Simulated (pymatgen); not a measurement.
# X-ray and neutron powder patterns of CaIn₂Ni

CaIn₂Ni (space group Cmcm, No. 63), a = 4.317 Å, b = 10.503 Å and c = 7.548 Å (computed by DFT). The two patterns below are simulations from the same structure, for Cu Kα₁ radiation (1.5406 Å) and neutrons of 1.5402 Å (without magnetic scattering). The axis d doesn’t depend on the wavelength, so lines of the same planes stand at the same place.

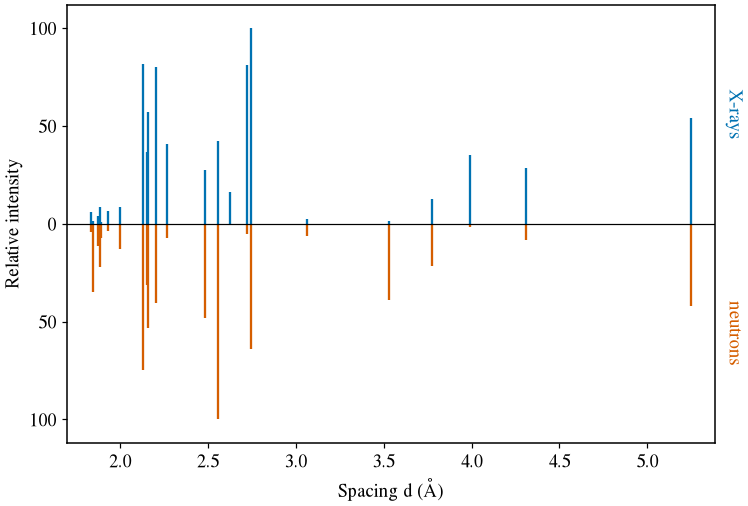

In the range that both cover, (112) (d = 2.743 Å) is the strongest line with X-rays and (131) (d = 2.558 Å) with neutrons. (131) goes from 42 % with X-rays to 100 % with neutrons. (130) goes from 81 % with X-rays to 5 % with neutrons. X-rays scatter from electrons, so In with 49 of them outweighs Ca with 20, and the atoms' scattering falls off towards small d. Neutrons scatter from nuclei, without such a fall-off, and with scattering lengths that have nothing to do with the number of electrons: 4.1 fm for In, 10.3 fm for Ni and 4.7 fm for Ca. Both patterns are scaled to their strongest line in the range shown; lines under about 0.5 % are missing. The run says nothing on whether this crystal structure is the stable one.

Wall times of the underlying runs (pymatgen, CaIn2Ni), all on 1 thread of Arm Neoverse V2, shared host:

| run | wall time |
| --- | --- |
| X-ray powder pattern | 1.2 s |
| neutron powder pattern | 1.2 s |
